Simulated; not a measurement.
# Ni: spin-wave dispersion

Ni, cubic, space group Im3̄m (No. 229); a = 2.767 Å. Magnons computed with PBEsol, from exchange couplings between the atomic moments.

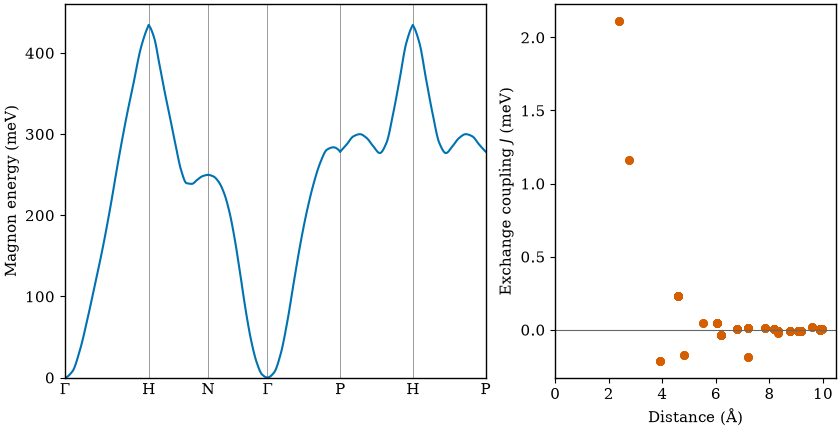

The order computed is ferromagnetic, with moments of 0.45 μB on Ni. It is the lowest of the few orders that were tried for this material, which needn't be the order found in nature. The one branch reaches up to 434.0 meV, at H. From Γ towards H the energy starts as the square of the wavevector, as it should in a ferromagnet. The right-hand panel shows the strongest couplings. The largest, 2.1 meV between Ni atoms 2.40 Å apart, favours parallel moments. Energies are minus the sum of J e·e′ over all pairs, each counted twice, with unit vectors e. The calculation is adiabatic: no gap from magnetic anisotropy, and no damping, which in a metal can wash out the upper branches.

Ni normally takes another structure (Fm3̄m).

The underlying crystal structure is not the ambient form of Ni, or its cell was measured under non-ambient conditions.

Cost of the run (SCF, exchange couplings and bands, from a saved state, PBEsol, spin-polarised, Ni, 1 atom, k-mesh 18×18×18, cutoff 420 eV): 3.8 min of wall time on 2 threads of Arm Neoverse V2, shared host. The earlier runs whose files it reads are not counted.
